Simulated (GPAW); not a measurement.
# Bands of CdS along high-symmetry lines

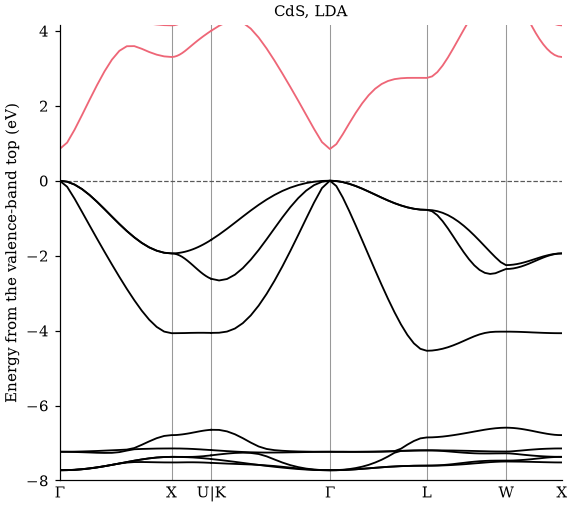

Hawleyite (CdS), cubic, space group F4̄3m (No. 216), a = 5.833 Å. The plot shows bands taken from an LDA calculation by GPAW (a plane-wave cutoff of 420 eV and 8 × 8 × 8 k-points). Zero is the top of the valence band.

Both band edges lie at Γ on this path. The gap is 0.84 eV and direct on this path, to within 0.01 eV. The uppermost set of filled bands, three in number, spans 4.5 eV on these lines. A gap of 2.1 eV parts them from the next set. Gaps from LDA tend to fall short of measured ones, often by a third or more. Spin–orbit coupling isn't included.

| point | highest filled (eV) | lowest empty (eV) | difference (eV) |
| --- | --- | --- | --- |
| Γ | 0.00 | 0.84 | 0.84 |
| X | −1.94 | 3.30 | 5.24 |
| U | −1.58 | 4.00 | 5.58 |
| K | −1.58 | 4.00 | 5.58 |
| L | −0.78 | 2.74 | 3.52 |
| W | −2.25 | 5.23 | 7.48 |

Some of these levels lie outside the frame of the plot.

Measured cost: 12 s on 4 MPI ranks of Arm Neoverse V2, shared host (GPAW, SCF and bands, LDA, CdS, 2 atoms, k-mesh 8×8×8, cutoff 420 eV, dense mesh 12×12×12).
